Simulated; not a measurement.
**Single-point calculation, with input and output: Gd2Zn6Ge3 (charge −1) (part 1 of 2)**

- system: Gd2Zn6Ge3 (P-62m, 11 atoms in the cell, total charge −1)
- method: DFT, PBEsol, plane waves, PAW, spin-polarised

The structure derives from an entry of the Crystallography Open Database. Figures and captions count atoms from 1; the log counts them from 0 in places.

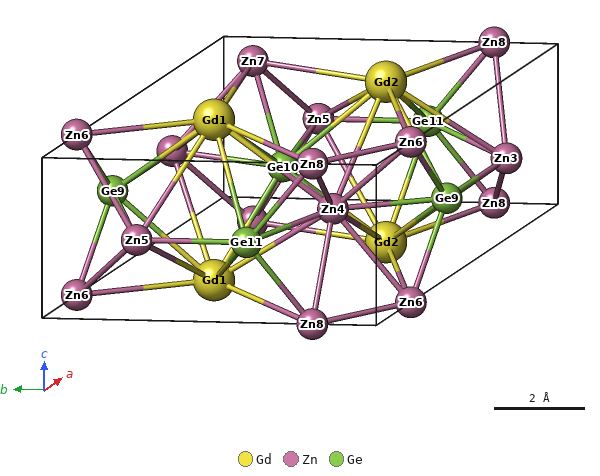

Fig. 1: The structure as given in the input (ball-and-stick view of the cell of the calculation, seen at an oblique angle; atoms are numbered from 1 in the order of the input). An atom can appear more than once, as a periodic image. Near neighbours in the periodic cell (some may lie outside the picture): Gd has 6 Ge at 3.05 Å and 9 Zn at 3.17 to 3.36 Å; Zn has 4 Gd at 3.36 Å, 3 Ge at 2.46 to 2.60 Å and 4 Zn at 2.73 Å; Zn has 2 Gd at 3.17 Å, 2 Ge at 2.48 Å and 6 Zn at 2.48 to 2.73 Å; Ge has 4 Gd at 3.05 Å and 5 Zn at 2.46 to 2.60 Å.

## Input
```yaml
crystal:
  lattice:
    - [7.4860701586, 2.8e-09, 0.0]
    - [-3.7430350818, 6.4831269304, 0.0]
    - [0.0, 0.0, 3.9791019597]
  atoms:
    - { symbol: Gd, position: [0.3333333333, 0.6666666667, 0.0], spin: 7.63 }
    - { symbol: Gd, position: [0.6666666667, 0.3333333333, 0.0], spin: 7.63 }
    - { symbol: Zn, position: [0.7166120881, 0.0, 0.5] }
    - { symbol: Zn, position: [0.2833879119, 0.2833879119, 0.5] }
    - { symbol: Zn, position: [0.0, 0.7166120881, 0.5] }
    - { symbol: Zn, position: [0.1908909933, 0.0, 0.0] }
    - { symbol: Zn, position: [0.8091090067, 0.8091090067, 0.0] }
    - { symbol: Zn, position: [0.0, 0.1908909933, 0.0] }
    - { symbol: Ge, position: [0.3880889487, 0.0, 0.5] }
    - { symbol: Ge, position: [0.6119110513, 0.6119110513, 0.5] }
    - { symbol: Ge, position: [0.0, 0.3880889487, 0.5] }
basis:
  ecutwfc: 420
kpoints:
  mp_grid: { grid: [6, 6, 8], shift: [0.5, 0.5, 0.5] }
hamiltonian:
  xc: pbesol
scf:
  occupations: { method: gaussian, width: 0.05 }
  lower_state_search: "off"
output:
  forces: true
  eigenvalues: true
  stress: true
magnetization:
  spin_polarized: true
total_charge: -1
```

Launch command:
```bash
dft run input.yaml --threads 8 --pin off --max-ram 14336MiB --backend cpu --events-out ev --progress --plain --runs-dir out
```

## The program's output
```
Warning: crystal.symmetry: narrowed to the stabiliser of the k-point mesh — unitary ops 12 → 4; excluded 8 operations that carry a point of the 6×6×8 mesh (shift [0.5, 0.5, 0.5]) off the mesh (the run samples exactly the mesh kpoints.mp_grid names, as under crystal.symmetry.detect: false, and its converged state has the mesh's symmetry, not the crystal's; ε∞, the Born charges and the force constants of a linear response (`dielectric:` by the response, `phonons.method: dfpt`) are averaged over those of the crystal's operations that the state keeps within a tolerance, where `mesh_tensors`, `unaveraged_element` or `gamma_mean_max_change_ev_ang2` stands beside them; a row that `dielectric.field_direction` solves alone is averaged likewise, with nothing beside; a Γ-centred mesh of equal divisions is mapped onto itself by every operation and keeps the whole group, as does a half-shifted one under kpoints.further_shifts: images)
Engine: dft, aarch64-unknown-linux-gnu
Pseudopotentials: kind: paw
Pseudopotential: Gd, paw, valence charge 18, recommended cutoff 420 eV (normal), Gd.paw
Pseudopotential: Zn, paw, valence charge 12, recommended cutoff 420 eV (normal), Zn.paw
Pseudopotential: Ge, paw, valence charge 14, recommended cutoff 420 eV (normal), Ge.paw
Functional definition: PBEsol
  exchange = pbesol_x
  correlation = pbesol_c
Crystal: 11 atoms, lattice volume = 193.118 Å³
Basis set: ecut = 420 eV, 3805 PW (Γ), exchange–correlation on 108×108×54 points (8 copies of the dense FFT grid, shifted against one another)
Bands: 100, of which v1, the nominal top of the filled ones, is band 76 counted from 1 (75 counted from 0)
Symmetry: 4 space group operations
k-points: 48 of 288 (time reversal used)
Non-local potential: Gd, projectors of the file, l = 0: 3, l = 1: 2, l = 2: 2, l = 3: 3
Non-local potential: Zn, projectors of the file, l = 0: 2, l = 1: 2, l = 2: 3, l = 3: 1
Non-local potential: Ge, projectors of the file, l = 0: 2, l = 1: 2, l = 2: 3, l = 3: 1
PAW form: soft (Blöchl's): semilocal exchange-correlation on the pseudo side does not see the compensation charge
PAW frozen core: Gd, regenerated for the run's functional, and the local potential with it (the file was generated under x = pbe(κ = 0.804, μ = 0.2195149727645171), c = pbe(β = 0.06672455060314922))
PAW frozen core: Zn, regenerated for the run's functional, and the local potential with it (the file was generated under x = pbe(κ = 0.804, μ = 0.2195149727645171), c = pbe(β = 0.06672455060314922))
PAW frozen core: Ge, regenerated for the run's functional, and the local potential with it (the file was generated under x = pbe(κ = 0.804, μ = 0.2195149727645171), c = pbe(β = 0.06672455060314922))
PAW one-centre angular grid: Gd, 590 points (default); XC on 64 Gauss nodes
PAW one-centre angular grid: Zn, 590 points (default); XC on 64 Gauss nodes
PAW one-centre angular grid: Ge, 590 points (default); XC on 64 Gauss nodes
Initial density: superposition of atomic densities (chi_scale 0.1, normalization cell, long waves kept (reshape's long-wave potential 0.03 eV rms))
Starting moments: Σ|m| = 15.26 μB on 2 of 11 sites
Initial wavefunctions: pseudopotential atomic-orbital guess
Functional: x = pbesol(κ = 0.804, μ = 0.12345679012345678), c = pbesol(β = 0.046)
SCF iter   1: F=—  HF=-50902.889170 eV  |F-HF|=—  |Δ(HF+E_count)|=         —  Δρ=1.52e-1 (↑1.52e-1 ↓1.20e-1)  dr2=1.71e2  dr2_m=8.27e0  M=10.969 μB ∫|m|=11.171 μB  β_m=0.09  ethr=3.10e-3  ⟨swp⟩=6.0  Hψ=39211  notcnv=0
Mixer restart at iter 1: flushing history
preconditioner: auto → Kerker (q_TF=auto, 2.619 Å⁻¹)  [metal: Δε(μ)=0.001 eV  Ē_g=11.750 eV  σ=0.050 eV  W_gap=0.01  n_scr=68 (ndim 8)  ℏωp=32.4 eV  f_vac=0.000  D(μ)=53.51/eV (n_scr^D=1166)]
spin=Collinear: Kerker preconditioning applied to the charge; magnetization (m = ρ↑ − ρ↓) channel mixes plain (no charge-response kernel on spin).
SCF iter   2: F=—  HF=-50897.846243 eV  |F-HF|=—  |Δ(HF+E_count)|=    5.04e0  Δρ=1.64e-1 (↑1.18e-1 ↓1.64e-1)  dr2=3.81e1  dr2_m=2.98e1  M=14.976 μB ∫|m|=15.464 μB  β_m=0.24  ethr=3.10e-3  ⟨swp⟩=3.5  Hψ=17670  notcnv=0  defer=1202
Mixer restart at iter 2: flushing history
SCF iter   3: F=—  HF=-50895.835358 eV  |F-HF|=—  |Δ(HF+E_count)|=    2.01e0  Δρ=1.22e-1 (↑9.23e-2 ↓1.22e-1)  dr2=3.10e1  dr2_m=1.65e1  M=14.414 μB ∫|m|=14.925 μB  β_m=0.63  ethr=3.10e-3  ⟨swp⟩=2.2  Hψ=15632  notcnv=0  defer=1105
Mixer restart at iter 3: flushing history
SCF iter   4: F=—  HF=-50892.096001 eV  |F-HF|=—  |Δ(HF+E_count)|=    3.74e0  Δρ=4.21e-2 (↑4.21e-2 ↓4.19e-2)  dr2=2.24e1  dr2_m=1.47e0  M=13.143 μB ∫|m|=13.705 μB  β_m=0.11  ethr=3.10e-3  ⟨swp⟩=2.6  Hψ=18580  notcnv=0  defer=1107
Mixer restart at iter 4: flushing history
SCF iter   5: F=—  HF=-50892.438968 eV  |F-HF|=—  |Δ(HF+E_count)|=   3.43e-1  Δρ=5.02e-2 (↑3.55e-2 ↓5.02e-2)  dr2=1.48e1  dr2_m=2.17e0  M=13.829 μB ∫|m|=14.294 μB  β_m=0.21  ethr=3.10e-3  ⟨swp⟩=1.6  Hψ=10308  notcnv=0  defer=1109
Mixer restart at iter 5: flushing history
SCF iter   6: F=—  HF=-50892.258285 eV  |F-HF|=—  |Δ(HF+E_count)|=   1.81e-1  Δρ=4.17e-2 (↑3.02e-2 ↓4.17e-2)  dr2=1.35e1  dr2_m=1.37e0  M=13.729 μB ∫|m|=14.185 μB  β_m=0.39  ethr=3.10e-3  ⟨swp⟩=1.1  Hψ=9847  notcnv=0  defer=1102
Mixer restart at iter 6: flushing history
SCF iter   7: F=—  HF=-50892.114537 eV  |F-HF|=—  |Δ(HF+E_count)|=   1.44e-1  Δρ=3.13e-2 (↑2.27e-2 ↓3.13e-2)  dr2=1.11e1  dr2_m=5.79e-1  M=13.673 μB ∫|m|=14.102 μB  β_m=0.62  ethr=3.10e-3  ⟨swp⟩=1.0  Hψ=8439  notcnv=0  defer=1102
Mixer restart at iter 7: flushing history
SCF iter   8: F=—  HF=-50892.238461 eV  |F-HF|=—  |Δ(HF+E_count)|=   1.24e-1  Δρ=2.21e-2 (↑1.62e-2 ↓2.21e-2)  dr2=8.02e0  dr2_m=1.56e-1  M=13.718 μB ∫|m|=14.101 μB  β_m=0.75  ethr=3.10e-3  ⟨swp⟩=1.2  Hψ=10962  notcnv=0  defer=1153
Mixer restart at iter 8: flushing history
SCF iter   9: F=—  HF=-50892.626822 eV  |F-HF|=—  |Δ(HF+E_count)|=   3.88e-1  Δρ=1.61e-2 (↑1.29e-2 ↓1.61e-2)  dr2=5.58e0  dr2_m=3.43e-2  M=13.790 μB ∫|m|=14.126 μB  β_m=1.00  ethr=3.10e-3  ⟨swp⟩=1.0  Hψ=8554  notcnv=0  defer=1153
SCF iter  10: F=—  HF=-50892.427336 eV  |F-HF|=—  |Δ(HF+E_count)|=   1.99e-1  Δρ=6.35e-3 (↑6.35e-3 ↓5.83e-3)  dr2=4.89e-1  dr2_m=8.42e-4  M=13.730 μB ∫|m|=14.012 μB  β_m=0.30  ethr=3.10e-3  ⟨swp⟩=3.5  Hψ=17723  notcnv=0  defer=1158
SCF iter  11: F=—  HF=-50893.074931 eV  |F-HF|=—  |Δ(HF+E_count)|=   6.48e-1  Δρ=1.08e-2 (↑5.57e-3 ↓1.08e-2)  dr2=2.48e-1  dr2_m=7.02e-2  M=13.963 μB ∫|m|=14.281 μB  β_m=1.00  ethr=3.24e-4  ⟨swp⟩=2.9  Hψ=14895  notcnv=0  defer=1155
SCF iter  12: F=—  HF=-50893.267805 eV  |F-HF|=—  |Δ(HF+E_count)|=   1.93e-1  Δρ=3.82e-3 (↑3.82e-3 ↓3.69e-3)  dr2=1.07e-1  dr2_m=3.36e-5  M=13.945 μB ∫|m|=14.266 μB  β_m=0.30  ethr=1.64e-4  ⟨swp⟩=2.0  Hψ=11007  notcnv=0  defer=1155
SCF iter  13: F=—  HF=-50893.433400 eV  |F-HF|=—  |Δ(HF+E_count)|=   1.66e-1  Δρ=2.56e-3 (↑1.47e-3 ↓2.56e-3)  dr2=1.11e-2  dr2_m=4.26e-3  M=13.887 μB ∫|m|=14.198 μB  β_m=0.30  ethr=7.05e-5  ⟨swp⟩=2.1  Hψ=14127  notcnv=0  defer=1155
Mixer restart at iter 13: flushing history
spin-set hold released at iteration 13 (site moments contracting): the magnetisation degrees of freedom join the quasi-Newton model from the next iteration; the mixer history was flushed
SCF iter  14: F=—  HF=-50893.540939 eV  |F-HF|=—  |Δ(HF+E_count)|=   1.08e-1  Δρ=1.27e-3 (↑1.27e-3 ↓1.02e-3)  dr2=5.37e-3  dr2_m=2.57e-4  M=13.925 μB ∫|m|=14.240 μB  β_m=0.65  ethr=7.36e-6  ⟨swp⟩=2.0  Hψ=16037  notcnv=0  defer=1155
SCF iter  15: F=—  HF=-50893.721275 eV  |F-HF|=—  |Δ(HF+E_count)|=   1.80e-1  Δρ=1.37e-2 (↑2.29e-3 ↓1.37e-2)  dr2=5.07e-1  dr2_m=6.25e-2  M=13.715 μB ∫|m|=13.975 μB  β_m=0.42  ethr=3.56e-6  ⟨swp⟩=3.5  Hψ=21001  notcnv=0  defer=1155  recentre
SCF iter  16: F=—  HF=-50893.652910 eV  |F-HF|=—  |Δ(HF+E_count)|=   6.84e-2  Δρ=1.33e-3 (↑3.45e-4 ↓1.33e-3)  dr2=4.33e-3  dr2_m=7.33e-4  M=13.951 μB ∫|m|=14.262 μB  β_m=0.62  ethr=3.56e-6  ⟨swp⟩=3.0  Hψ=20187  notcnv=0  defer=1155
SCF iter  17: F=—  HF=-50893.652413 eV  |F-HF|=—  |Δ(HF+E_count)|=   4.97e-4  Δρ=7.00e-4 (↑2.08e-4 ↓7.00e-4)  dr2=1.60e-3  dr2_m=1.43e-4  M=13.947 μB ∫|m|=14.258 μB  β_m=0.73  ethr=2.87e-6  ⟨swp⟩=1.0  Hψ=8883  notcnv=0  defer=1155
SCF iter  18: F=—  HF=-50893.652183 eV  |F-HF|=—  |Δ(HF+E_count)|=   2.31e-4  Δρ=1.56e-4 (↑9.48e-5 ↓1.56e-4)  dr2=1.16e-4  dr2_m=7.89e-6  M=13.934 μB ∫|m|=14.246 μB  β_m=0.79  ethr=1.06e-6  ⟨swp⟩=2.5  Hψ=14915  notcnv=0  defer=1155
SCF iter  19: F=—  HF=-50893.652192 eV  |F-HF|=—  |Δ(HF+E_count)|=   9.31e-6  Δρ=1.64e-4 (↑7.45e-5 ↓1.64e-4)  dr2=1.21e-4  dr2_m=8.33e-6  M=13.933 μB ∫|m|=14.245 μB  β_m=0.79  ethr=7.66e-8  ⟨swp⟩=2.0  Hψ=13156  notcnv=0  defer=1155
SCF iter  20: F=—  HF=-50893.652170 eV  |F-HF|=—  |Δ(HF+E_count)|=   2.20e-5  Δρ=9.71e-5 (↑2.07e-5 ↓9.71e-5)  dr2=3.65e-5  dr2_m=3.02e-6  M=13.933 μB ∫|m|=14.245 μB  β_m=0.73  ethr=7.66e-8  ⟨swp⟩=2.0  Hψ=12932  notcnv=0  defer=1155
SCF iter  21: F=—  HF=-50893.652200 eV  |F-HF|=—  |Δ(HF+E_count)|=   3.03e-5  Δρ=1.82e-5 (↑1.17e-5 ↓1.82e-5)  dr2=2.46e-6  dr2_m=5.33e-8  M=13.934 μB ∫|m|=14.246 μB  β_m=0.69  ethr=2.42e-8  ⟨swp⟩=2.0  Hψ=11357  notcnv=0  defer=1155
SCF iter  22: F=—  HF=-50893.652200 eV  |F-HF|=—  |Δ(HF+E_count)|=   1.74e-9  Δρ=7.45e-6 (↑5.92e-6 ↓7.45e-6)  dr2=2.29e-7  dr2_m=1.00e-8  M=13.935 μB ∫|m|=14.247 μB  β_m=0.63  ethr=1.63e-9  ⟨swp⟩=2.0  Hψ=15659  notcnv=0  defer=1155
SCF iter  23: F=—  HF=-50893.652200 eV  |F-HF|=—  |Δ(HF+E_count)|=   5.39e-8  Δρ=6.62e-6 (↑2.87e-6 ↓6.62e-6)  dr2=1.08e-7  dr2_m=1.14e-8  M=13.935 μB ∫|m|=14.247 μB  β_m=0.70  ethr=6.62e-11  ⟨swp⟩=12.8  Hψ=49042  notcnv=0
SCF iter  24: F=-50893.652200 eV  HF=-50893.652200 eV  |F-HF|=1.66e-8  |Δ(HF+E_count)|=   1.54e-8  Δρ=1.45e-6 (↑1.26e-6 ↓1.45e-6)  dr2=1.05e-8  dr2_m=2.70e-10  M=13.935 μB ∫|m|=14.247 μB  ethr=6.62e-11  ⟨swp⟩=4.1  Hψ=28175  notcnv=0
SCF 1 converged in 24 iterations: F = -50893.652200 eV  dr2 = 1.05e-8
  greatest PAW one-centre occupation: 0.998 electrons in one spin orbital (limit 2), on the Gd atom at site 1 (counted from 0), in its partial waves of l = 0
```

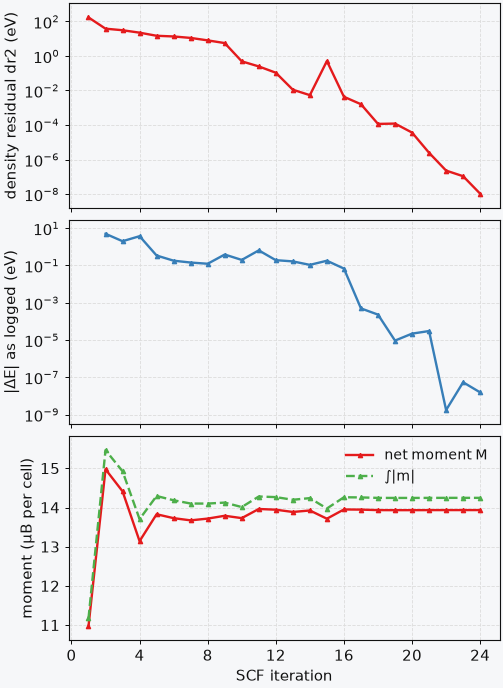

Fig. 2: Convergence of the self-consistent field: density residual dr2, size of the energy change and magnetic moment against the SCF iteration. The residual comes down, with one marked jump up, by a factor of about 90, at step 15. The net moment goes from 11.0 to 13.9 μB per cell.

Timing: the run behind this (11 atoms in its input) needed 74 s (wall time) on 8 threads of Arm Neoverse V1, with a peak memory of 1.9 GiB. The host was shared, so the time is rough. The program was a development build.
